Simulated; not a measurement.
# CH8OSi3: one molecule under many settings

How do the results and run time of CH8OSi3 respond when the settings are drawn wide?

Computed with an electronic-structure code, Gaussian basis. Level: the settings change from run to run.

## 1. The relaxed structure

The structure was relaxed beforehand with PBE0-D4 in a triple-zeta def2 set.

SMILES `[SiH3][SiH]1OC[SiH2]1`, 13 atoms, charge 0, spin multiplicity 1.

Atoms are counted from 1 here; the program's logs count them from 0.

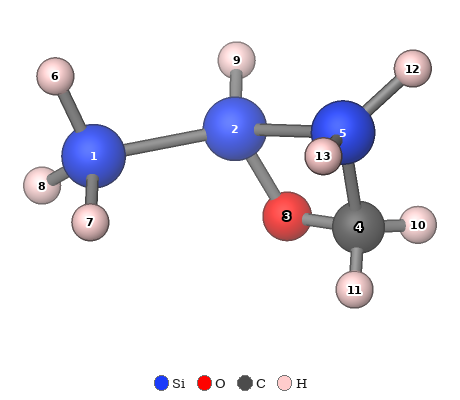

The geometry (silicon blue, oxygen red, carbon dark grey, hydrogen pink); atoms are numbered from 1 in the order of the file.

## 2. revPBE0/cc-pVTZ

Set apart from the defaults: density fitting with def2-universal-jkfit, D3(BJ) with three-body dispersion, high accuracy, the search for lower states set to full.

in.yaml

```yaml
crystal:
  periodic: [false, false, false]
  atoms:
    - {symbol: Si, position_ang: [-2.362648, 0.350862, -0.593217]}
    - {symbol: Si, position_ang: [-0.222604, -0.600415, -0.633964]}
    - {symbol: O, position_ang: [0.229848, -1.264256, 0.841521]}
    - {symbol: C, position_ang: [1.423672, -0.569050, 1.263371]}
    - {symbol: Si, position_ang: [1.661932, 0.685361, -0.180571]}
    - {symbol: H, position_ang: [-2.620845, 0.998318, -1.909595]}
    - {symbol: H, position_ang: [-2.443136, 1.386262, 0.471806]}
    - {symbol: H, position_ang: [-3.416942, -0.670987, -0.350301]}
    - {symbol: H, position_ang: [-0.154183, -1.602898, -1.738760]}
    - {symbol: H, position_ang: [2.244787, -1.284285, 1.369972]}
    - {symbol: H, position_ang: [1.251852, -0.103436, 2.238378]}
    - {symbol: H, position_ang: [2.916098, 0.524259, -0.964283]}
    - {symbol: H, position_ang: [1.512668, 2.115666, 0.200444]}
basis:
  gaussian: {orbitals: cc-pVTZ, fitting: {mean_field: def2-universal-jkfit}}
hamiltonian: {xc: {name: revPBE0}, dispersion: d3bjatm}
accuracy: high
scf: {lower_state_search: full}
output: {forces: true}
```

On the command line:

```
> dft run in.yaml --threads 4 --pin off --events-out ev --progress --plain --max-ram 10444MiB
```

Log, cut to the lines that bear on the results:

```text
Functional definition: revPBE0
  name "revPBE0"
  cite "Zhang & Yang, Phys. Rev. Lett. 80, 890 (1998) doi:10.1103/PhysRevLett.80.890"
  cite "Adamo & Barone, J. Chem. Phys. 110, 6158 (1999) doi:10.1063/1.478522"
  cite "Perdew, Burke & Ernzerhof, Phys. Rev. Lett. 77, 3865 (1996) doi:10.1103/PhysRevLett.77.3865"
[...]
680 factors; integrals over basis functions are off by at most 1.1e0 eV
[...]
mean field -26843.29814287 eV, -986.4730117094 hartree, gradient 4.7e-8 eV, S^2 0.000000; 0 other end points of the search recorded, 0 dependent functions left out
[...]
reference -26843.29814759 eV, -986.4730118831 hartree; 32, 32 occupied and 242, 242 virtual orbitals, 680 factors
Total energy: -26843.99146368 eV, -986.4984907792 hartree
Atom 0 at    -2.362648     0.350862    -0.593217 Å, force    -0.003594     0.009056    -0.003379 eV/Å
Atom 1 at    -0.222604    -0.600415    -0.633964 Å, force    -0.067397     0.096374    -0.244841 eV/Å
Atom 2 at     0.229848    -1.264256     0.841521 Å, force    -0.029713    -0.204545     0.258980 eV/Å
Atom 3 at     1.423672    -0.569050     1.263371 Å, force     0.088149    -0.026556     0.148232 eV/Å
Atom 4 at     1.661932     0.685361    -0.180571 Å, force     0.028116     0.084103    -0.074042 eV/Å
Atom 5 at    -2.620845     0.998318    -1.909595 Å, force    -0.012621     0.027762    -0.054707 eV/Å
Atom 6 at    -2.443136     1.386262     0.471806 Å, force     0.000236     0.043185     0.046132 eV/Å
Atom 7 at    -3.416942    -0.670987    -0.350301 Å, force    -0.043779    -0.046001     0.011887 eV/Å
Atom 8 at    -0.154183    -1.602898    -1.738760 Å, force     0.002538    -0.038705    -0.048368 eV/Å
Atom 9 at     2.244787    -1.284285     1.369972 Å, force    -0.010371     0.012717    -0.002045 eV/Å
Atom 10 at     1.251852    -0.103436     2.238378 Å, force     0.004429    -0.008174    -0.020063 eV/Å
Atom 11 at     2.916098     0.524259    -0.964283 Å, force     0.052545    -0.007738    -0.032983 eV/Å
Atom 12 at     1.512668     2.115666     0.200444 Å, force    -0.008537     0.058522     0.015196 eV/Å
Dipole moment:     0.183374     0.159514    -0.033801 e Å
```

Wall time 4.3 s (4 threads, shared host); peak memory 0.57 GiB.

Largest force 0.331 eV/Å, dipole 1.18 D.

## 3. PBE0/aug-pcseg-2

Options: coordinates scaled by 0.92, high accuracy.

in.yaml

```yaml
crystal:
  periodic: [false, false, false]
  atoms:
    - {symbol: Si, position_ang: [-2.173636, 0.322793, -0.545760]}
    - {symbol: Si, position_ang: [-0.204795, -0.552382, -0.583247]}
    - {symbol: O, position_ang: [0.211460, -1.163116, 0.774199]}
    - {symbol: C, position_ang: [1.309779, -0.523526, 1.162301]}
    - {symbol: Si, position_ang: [1.528978, 0.630532, -0.166125]}
    - {symbol: H, position_ang: [-2.411178, 0.918452, -1.756827]}
    - {symbol: H, position_ang: [-2.247685, 1.275361, 0.434061]}
    - {symbol: H, position_ang: [-3.143587, -0.617308, -0.322277]}
    - {symbol: H, position_ang: [-0.141849, -1.474666, -1.599659]}
    - {symbol: H, position_ang: [2.065204, -1.181542, 1.260374]}
    - {symbol: H, position_ang: [1.151704, -0.095161, 2.059308]}
    - {symbol: H, position_ang: [2.682810, 0.482318, -0.887140]}
    - {symbol: H, position_ang: [1.391654, 1.946413, 0.184408]}
basis:
  gaussian: {orbitals: aug-pcseg-2}
hamiltonian: {xc: {name: PBE0}}
accuracy: high
```

The command is unchanged.

Log:

```text
Functional definition: PBE0
  name "PBE0"
  cite "Adamo & Barone, J. Chem. Phys. 110, 6158 (1999) doi:10.1063/1.478522"
  cite "Perdew, Burke & Ernzerhof, Phys. Rev. Lett. 77, 3865 (1996) doi:10.1103/PhysRevLett.77.3865"
  parent pbe
  parameter a = 0.25
  parameter kappa = 0.804
  parameter beta = 0.06672455060314922
  exchange = (1 - a)*pbe_x(kappa = kappa, mu = beta*pi^2/3) + a*exact_x
  correlation = pbe_c(beta = beta)
6427 factors; integrals over basis functions are off by at most 3.6e-9 eV
mean field evaluation 1: about -26825.1835 eV, gradient 6.2e1 eV
mean field evaluation 2: about -26813.2558 eV, gradient 9.8e1 eV
mean field evaluation 4: about -26833.1008 eV, gradient 6.3e0 eV
mean field evaluation 8: about -26833.4274 eV, gradient 3.8e-1 eV
mean field evaluation 16: about -26833.4276 eV, gradient 8.6e-5 eV
mean field -26833.42760236 eV, -986.1102760362 hartree, gradient 2.1e-8 eV, S^2 0.000000; 0 other end points of the search recorded, 0 dependent functions left out
reference -26833.42761009 eV, -986.1102763204 hartree; 32, 32 occupied and 394, 394 virtual orbitals, 6427 factors
Total energy: -26833.42761009 eV, -986.1102763204 hartree
```

Run time: 36 s. Hardware: 4 threads, shared host; peak memory 7.1 GiB.

## 4. r2SCAN50/cc-pVTZ-DK

Set apart from the defaults: charge -1, multiplicity 2, atoms shaken by 0.03 Å, the search for lower states set to light.

in.yaml

```yaml
crystal:
  periodic: [false, false, false]
  atoms:
    - {symbol: Si, position_ang: [-2.364048, 0.352679, -0.564959]}
    - {symbol: Si, position_ang: [-0.226096, -0.560605, -0.653664]}
    - {symbol: O, position_ang: [0.255642, -1.242391, 0.826035]}
    - {symbol: C, position_ang: [1.423933, -0.493883, 1.305876]}
    - {symbol: Si, position_ang: [1.665646, 0.705052, -0.214840]}
    - {symbol: H, position_ang: [-2.586500, 0.977943, -1.919123]}
    - {symbol: H, position_ang: [-2.428239, 1.385415, 0.504682]}
    - {symbol: H, position_ang: [-3.388511, -0.707530, -0.393106]}
    - {symbol: H, position_ang: [-0.199395, -1.612901, -1.738392]}
    - {symbol: H, position_ang: [2.261611, -1.257893, 1.345420]}
    - {symbol: H, position_ang: [1.288140, -0.051657, 2.260943]}
    - {symbol: H, position_ang: [2.904207, 0.570149, -0.940863]}
    - {symbol: H, position_ang: [1.485782, 2.099546, 0.220038]}
basis:
  gaussian: {orbitals: cc-pVTZ-DK}
total_charge: -1
magnetization: {spin_polarized: true, initial_magnetization: 1}
hamiltonian: {xc: {name: r2SCAN50}}
scf: {lower_state_search: light}
output: {forces: true}
```

Same command.

Log, cut to the lines that bear on the results:

```text
Functional definition: r2SCAN50
  name "r2SCAN50"
  cite "Bursch, Neugebauer, Ehlert & Grimme, J. Chem. Phys. 156, 134105 (2022) doi:10.1063/5.0086040"
  cite "Furness, Kaplan, Ning, Perdew & Sun, J. Phys. Chem. Lett. 11, 8208 (2020) doi:10.1021/acs.jpclett.0c02405"
  cite "Furness, Kaplan, Ning, Perdew & Sun, J. Phys. Chem. Lett. 11, 9248 (2020) doi:10.1021/acs.jpclett.0c03077"
  parent r2scan
[...]
1786 factors; their error is unknown
[...]
mean field -26894.18113480 eV, -988.3429271733 hartree, gradient 2.0e-5 eV, S^2 0.760222; 6 other end points of the search recorded, 0 dependent functions left out
[...]
reference -26894.18114566 eV, -988.3429275723 hartree; 33, 32 occupied and 241, 242 virtual orbitals, 1786 factors
Total energy: -26894.18114566 eV, -988.3429275723 hartree
Relativity: scalar
[...]
Atom 3 at     1.423933    -0.493883     1.305876 Å, force     1.285249    -1.722730    -2.136311 eV/Å
Atom 4 at     1.665646     0.705052    -0.214840 Å, force    -0.217732    -0.605156     1.545354 eV/Å
Atom 5 at    -2.586500     0.977943    -1.919123 Å, force    -0.488094     0.059404     0.310053 eV/Å
Atom 6 at    -2.428239     1.385415     0.504682 Å, force    -0.312063     0.063519    -0.097924 eV/Å
Atom 7 at    -3.388511    -0.707530    -0.393106 Å, force    -0.816242     0.307928     0.045681 eV/Å
Atom 8 at    -0.199395    -1.612901    -1.738392 Å, force     0.042111     0.169379     0.255024 eV/Å
Atom 9 at     2.261611    -1.257893     1.345420 Å, force    -0.838839     1.135813     0.270943 eV/Å
Atom 10 at     1.288140    -0.051657     2.260943 Å, force    -0.392238     0.181076     0.717361 eV/Å
Atom 11 at     2.904207     0.570149    -0.940863 Å, force     0.962542     0.069512    -0.276212 eV/Å
Atom 12 at     1.485782     2.099546     0.220038 Å, force     0.069780     0.398207    -0.138600 eV/Å
Dipole moment:     0.351475     0.205205     0.196742 e Å
```

It took 19 s on 4 threads, shared host; peak memory 1.3 GiB.

Largest force 3.030 eV/Å, ⟨S²⟩ 0.760.

## 5. r2SCAN50/x2c-TZVPPall

This run has charge +1, multiplicity 2, density fitting with def2-universal-jkfit, D4 dispersion, the search for lower states set to off.

in.yaml

```yaml
crystal:
  periodic: [false, false, false]
  atoms:
    - {symbol: Si, position_ang: [-2.362648, 0.350862, -0.593217]}
    - {symbol: Si, position_ang: [-0.222604, -0.600415, -0.633964]}
    - {symbol: O, position_ang: [0.229848, -1.264256, 0.841521]}
    - {symbol: C, position_ang: [1.423672, -0.569050, 1.263371]}
    - {symbol: Si, position_ang: [1.661932, 0.685361, -0.180571]}
    - {symbol: H, position_ang: [-2.620845, 0.998318, -1.909595]}
    - {symbol: H, position_ang: [-2.443136, 1.386262, 0.471806]}
    - {symbol: H, position_ang: [-3.416942, -0.670987, -0.350301]}
    - {symbol: H, position_ang: [-0.154183, -1.602898, -1.738760]}
    - {symbol: H, position_ang: [2.244787, -1.284285, 1.369972]}
    - {symbol: H, position_ang: [1.251852, -0.103436, 2.238378]}
    - {symbol: H, position_ang: [2.916098, 0.524259, -0.964283]}
    - {symbol: H, position_ang: [1.512668, 2.115666, 0.200444]}
basis:
  gaussian: {orbitals: x2c-TZVPPall, fitting: {mean_field: def2-universal-jkfit}}
total_charge: 1
magnetization: {spin_polarized: true, initial_magnetization: 1}
hamiltonian: {xc: {name: r2SCAN50}, dispersion: d4}
scf: {lower_state_search: off}
output: {forces: true}
```

The command is unchanged.

Log, cut to the lines that bear on the results:

```text
Functional definition: r2SCAN50
  name "r2SCAN50"
  cite "Bursch, Neugebauer, Ehlert & Grimme, J. Chem. Phys. 156, 134105 (2022) doi:10.1063/5.0086040"
  cite "Furness, Kaplan, Ning, Perdew & Sun, J. Phys. Chem. Lett. 11, 8208 (2020) doi:10.1021/acs.jpclett.0c02405"
  cite "Furness, Kaplan, Ning, Perdew & Sun, J. Phys. Chem. Lett. 11, 9248 (2020) doi:10.1021/acs.jpclett.0c03077"
  parent r2scan
[...]
680 factors; integrals over basis functions are off by at most 1.1e0 eV
[...]
mean field -26885.83733872 eV, -988.0362983228 hartree, gradient 2.3e-6 eV, S^2 0.770814; 0 other end points of the search recorded, 0 dependent functions left out
[...]
reference -26885.83734978 eV, -988.0362987294 hartree; 32, 31 occupied and 268, 269 virtual orbitals, 680 factors
Total energy: -26885.93594120 eV, -988.0399218973 hartree
Relativity: scalar
[...]
Atom 5 at    -2.620845     0.998318    -1.909595 Å, force     0.448797    -0.300063     0.199422 eV/Å
Atom 6 at    -2.443136     1.386262     0.471806 Å, force     0.313500    -0.335532    -0.190916 eV/Å
Atom 7 at    -3.416942    -0.670987    -0.350301 Å, force     0.709036    -0.270477    -0.012529 eV/Å
Atom 8 at    -0.154183    -1.602898    -1.738760 Å, force     0.055071     0.317449     0.264251 eV/Å
Atom 9 at     2.244787    -1.284285     1.369972 Å, force    -0.153611     0.291319    -0.439582 eV/Å
Atom 10 at     1.251852    -0.103436     2.238378 Å, force     0.008367    -0.027228    -0.448888 eV/Å
Atom 11 at     2.916098     0.524259    -0.964283 Å, force    -0.609138    -0.173189    -0.211511 eV/Å
Atom 12 at     1.512668     2.115666     0.200444 Å, force    -0.267857    -0.391884    -0.247471 eV/Å
Dipole moment:     0.214644     0.329899    -0.233387 e Å
Checks for a lower state left out: stability, starts, cluster_reference, orbital_swaps, neighbouring_geometries, increment
```

Run time: 8 s. Hardware: 4 threads, shared host; peak memory 0.68 GiB.

Largest force 3.223 eV/Å, ⟨S²⟩ 0.771.

## 6. B97M-V/aug-pcseg-2

Set apart from the defaults: atoms shaken by 0.03 Å, high accuracy.

in.yaml

```yaml
crystal:
  periodic: [false, false, false]
  atoms:
    - {symbol: Si, position_ang: [-2.419783, 0.354064, -0.609246]}
    - {symbol: Si, position_ang: [-0.254153, -0.599386, -0.637356]}
    - {symbol: O, position_ang: [0.198440, -1.214365, 0.861975]}
    - {symbol: C, position_ang: [1.437776, -0.568568, 1.260707]}
    - {symbol: Si, position_ang: [1.702749, 0.687991, -0.204162]}
    - {symbol: H, position_ang: [-2.624477, 0.990936, -1.953942]}
    - {symbol: H, position_ang: [-2.406905, 1.375380, 0.513095]}
    - {symbol: H, position_ang: [-3.443614, -0.680334, -0.335966]}
    - {symbol: H, position_ang: [-0.108042, -1.591817, -1.733330]}
    - {symbol: H, position_ang: [2.186565, -1.287267, 1.338857]}
    - {symbol: H, position_ang: [1.222797, -0.064518, 2.191745]}
    - {symbol: H, position_ang: [2.868055, 0.502535, -0.996634]}
    - {symbol: H, position_ang: [1.547944, 2.179483, 0.153983]}
basis:
  gaussian: {orbitals: aug-pcseg-2}
hamiltonian: {xc: {name: B97M-V}}
accuracy: high
```

The command is unchanged.

Log, cut to the lines that bear on the results:

```text
Functional definition: B97M-V
  name "B97M-V"
  cite "Mardirossian & Head-Gordon, J. Chem. Phys. 142, 074111 (2015) doi:10.1063/1.4907719"
  cite "Becke, J. Chem. Phys. 107, 8554 (1997) doi:10.1063/1.475007"
  cite "Vydrov & Van Voorhis, J. Chem. Phys. 133, 244103 (2010) doi:10.1063/1.3521275"
  # Of w^i u^j: cxij and so on, Table III.
[...]
  gx(w, u) = cx00 + cx01*u + cx02*u^2 + (cx10 + cx11*u)*w
  gss(w, u) = css00 + css02*u^2 + css10*w + (css32*w^3 + css42*w^4)*u^2
  gos(w, u) = cos00 + cos01*u + cos03*u^3 + cos10*w + cos32*w^3*u^2
[...]
      + integral(e_c_pw_mod_opposite_spin*gos(b97_w_opposite, b97_u_opposite)) + vv10(b, c)
6526 factors; integrals over basis functions are off by at most 3.4e-9 eV
[...]
mean field -26842.31967043 eV, -986.4370535105 hartree, gradient 3.1e-8 eV, S^2 0.000000; 0 other end points of the search recorded, 0 dependent functions left out
reference -26842.31969188 eV, -986.4370542989 hartree; 32, 32 occupied and 394, 394 virtual orbitals, 6526 factors
Total energy: -26842.31969188 eV, -986.4370542989 hartree
```

Wall time 61 s (4 threads, shared host); peak memory 7.2 GiB.

## 7. B2PLYP/6-31G

This run has high accuracy.

in.yaml

```yaml
crystal:
  periodic: [false, false, false]
  atoms:
    - {symbol: Si, position_ang: [-2.362648, 0.350862, -0.593217]}
    - {symbol: Si, position_ang: [-0.222604, -0.600415, -0.633964]}
    - {symbol: O, position_ang: [0.229848, -1.264256, 0.841521]}
    - {symbol: C, position_ang: [1.423672, -0.569050, 1.263371]}
    - {symbol: Si, position_ang: [1.661932, 0.685361, -0.180571]}
    - {symbol: H, position_ang: [-2.620845, 0.998318, -1.909595]}
    - {symbol: H, position_ang: [-2.443136, 1.386262, 0.471806]}
    - {symbol: H, position_ang: [-3.416942, -0.670987, -0.350301]}
    - {symbol: H, position_ang: [-0.154183, -1.602898, -1.738760]}
    - {symbol: H, position_ang: [2.244787, -1.284285, 1.369972]}
    - {symbol: H, position_ang: [1.251852, -0.103436, 2.238378]}
    - {symbol: H, position_ang: [2.916098, 0.524259, -0.964283]}
    - {symbol: H, position_ang: [1.512668, 2.115666, 0.200444]}
basis:
  gaussian: {orbitals: 6-31G}
hamiltonian: {xc: {name: B2PLYP}}
accuracy: high
output: {forces: true}
```

Same command.

Log, cut to the lines that bear on the results:

```text
Functional definition: B2PLYP
  name "B2PLYP"
  cite "Grimme, J. Chem. Phys. 124, 034108 (2006) doi:10.1063/1.2148954"
  cite "Becke, Phys. Rev. A 38, 3098 (1988) doi:10.1103/PhysRevA.38.3098"
  cite "Lee, Yang & Parr, Phys. Rev. B 37, 785 (1988) doi:10.1103/PhysRevB.37.785"
[...]
1868 factors; integrals over basis functions are off by at most 4.6e-9 eV
[...]
mean field -26821.83649238 eV, -985.6843106013 hartree, gradient 1.0e-8 eV, S^2 0.000000; 0 other end points of the search recorded, 0 dependent functions left out
17 core orbitals not correlated: weight in the atoms' cores, before any rotation towards them, 1.000 or more for the frozen orbitals, at most 0.000 for the correlated occupied ones
reference -26821.83652427 eV, -985.6843117731 hartree; 15, 15 occupied and 41, 41 virtual orbitals, 1868 factors
second order -12.83602258 eV of doubles, -0.00000000 eV of singles
[...]
Atom 3 at     1.423672    -0.569050     1.263371 Å, force     1.101130    -0.009737     1.307928 eV/Å
Atom 4 at     1.661932     0.685361    -0.180571 Å, force     0.522654     0.668460    -0.412865 eV/Å
Atom 5 at    -2.620845     0.998318    -1.909595 Å, force    -0.062898     0.133653    -0.234131 eV/Å
Atom 6 at    -2.443136     1.386262     0.471806 Å, force    -0.016865     0.190637     0.172775 eV/Å
Atom 7 at    -3.416942    -0.670987    -0.350301 Å, force    -0.173974    -0.165128     0.035889 eV/Å
Atom 8 at    -0.154183    -1.602898    -1.738760 Å, force     0.055166    -0.145329    -0.241147 eV/Å
Atom 9 at     2.244787    -1.284285     1.369972 Å, force     0.049025     0.018549     0.049197 eV/Å
Atom 10 at     1.251852    -0.103436     2.238378 Å, force     0.056702     0.005543     0.040267 eV/Å
Atom 11 at     2.916098     0.524259    -0.964283 Å, force     0.208947    -0.019363    -0.165845 eV/Å
Atom 12 at     1.512668     2.115666     0.200444 Å, force    -0.042159     0.264193     0.036432 eV/Å
Dipole moment:     0.228013     0.303799    -0.178231 e Å
```

Run time: 6 s. Hardware: 4 threads, shared host; peak memory 0.34 GiB.

Largest force 3.054 eV/Å, dipole 2.02 D.

## 8. r2SCAN/aug-cc-pVTZ

This run has atoms shaken by 0.03 Å, D3(BJ) dispersion.

in.yaml

```yaml
crystal:
  periodic: [false, false, false]
  atoms:
    - {symbol: Si, position_ang: [-2.346026, 0.328792, -0.577157]}
    - {symbol: Si, position_ang: [-0.208880, -0.603772, -0.715966]}
    - {symbol: O, position_ang: [0.213984, -1.223979, 0.826134]}
    - {symbol: C, position_ang: [1.432319, -0.529312, 1.278865]}
    - {symbol: Si, position_ang: [1.646028, 0.727587, -0.127829]}
    - {symbol: H, position_ang: [-2.600481, 1.030006, -1.933882]}
    - {symbol: H, position_ang: [-2.409826, 1.408723, 0.433507]}
    - {symbol: H, position_ang: [-3.433046, -0.721564, -0.343096]}
    - {symbol: H, position_ang: [-0.180258, -1.616126, -1.744897]}
    - {symbol: H, position_ang: [2.225565, -1.276387, 1.301448]}
    - {symbol: H, position_ang: [1.257899, -0.130150, 2.245000]}
    - {symbol: H, position_ang: [2.933277, 0.535157, -1.001504]}
    - {symbol: H, position_ang: [1.523891, 2.039271, 0.225937]}
basis:
  gaussian: {orbitals: aug-cc-pVTZ}
hamiltonian: {xc: {name: r2SCAN}, dispersion: d3bj}
```

Same command.

Log, cut to the lines that bear on the results:

```text
Warning: the engine holds no damping parameters fitted to this dispersion correction and functional, so the run takes those fitted to r2scan beside the three-body term, which d3bj leaves out (hamiltonian.dispersion, under Limitations)
Functional definition: r2SCAN
  name "r2SCAN"
  cite "Furness, Kaplan, Ning, Perdew & Sun, J. Phys. Chem. Lett. 11, 8208 (2020) doi:10.1021/acs.jpclett.0c02405"
  cite "Furness, Kaplan, Ning, Perdew & Sun, J. Phys. Chem. Lett. 11, 9248 (2020) doi:10.1021/acs.jpclett.0c03077"
  parent r2scan
[...]
1930 factors; their error is unknown
[...]
mean field -26845.06746256 eV, -986.5380330088 hartree, gradient 2.9e-5 eV, S^2 0.000000; 0 other end points of the search recorded, 0 dependent functions left out
reference -26845.06749381 eV, -986.5380341573 hartree; 32, 32 occupied and 394, 394 virtual orbitals, 1930 factors
Total energy: -26845.16510799 eV, -986.5416214121 hartree
```

It took 6.5 s on 4 threads, shared host; peak memory 1.1 GiB.

(Part 1 of 2 ends here.)
